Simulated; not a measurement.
```
Hf F
1.0
     4.95641    0.00000    0.00000
    -2.47821    4.29238    0.00000
     0.00000    0.00000   21.13284
Hf F
5 1
Cartesian
  2.4782 1.4308 4.0000
  0.0000 2.8616 5.0117
  0.0000 0.0000 5.8398
  2.4782 1.4308 6.6871
  0.0000 2.8616 7.8329
  1.2391 0.7154 11.1328
```

Not relaxed (largest force 1.2 eV/Å); computed without spin polarisation.

All numbers below come from DFT PBE+D3(BJ), scalar-relativistic, plane waves, PAW.

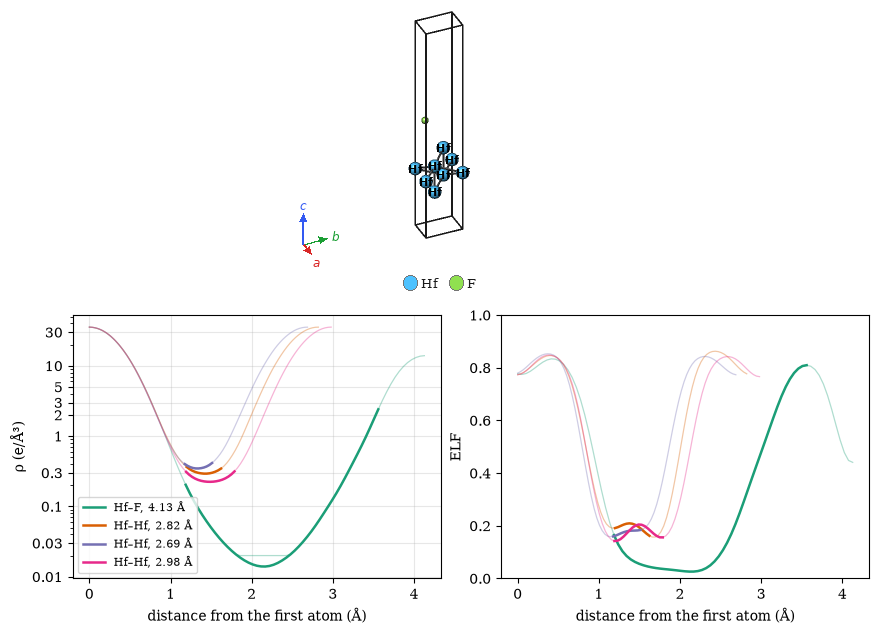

Hf$_{5}$F (slab). Valence charge density (pseudo) and electron localisation function along straight lines between neighbouring atoms. Thin, pale parts lie inside the atomic spheres. The structure is drawn too.

In a PAW calculation such maps are meaningful between the atoms, not at the nuclei.

**What can be read from the curves?**

Hf–F (4.13 Å): ρ at the midpoint is about 0.01 e/Å³; the ELF is about 0 at the midpoint (no shared electron pair shows on this line).
Hf–Hf (2.82 Å): ρ at the midpoint is about 0.29 e/Å³; the ELF is about 0.20 at the midpoint: no shared electron pair shows on this line.
Hf–Hf (2.69 Å): the density is about 0.35 e/Å³ at the midpoint; the ELF is about 0.20 at the midpoint (no localised pair shows between them).
Hf–Hf (2.98 Å): the density is about 0.22 e/Å³ at the midpoint; the ELF is about 0.20 at the midpoint; no shared electron pair shows on this line.

Timing: the PBE+D3(BJ) single point behind this (6 atoms in its input) took 3.7 min of wall time on one thread of Arm Neoverse N1, with a peak memory of 0.75 GiB. Launch command: `dft run input.yaml --threads 1 --pin off --max-ram 3072MiB --backend cpu --events-out ev --progress --plain --runs-dir out`. The host was shared with other jobs. The program was a development build.
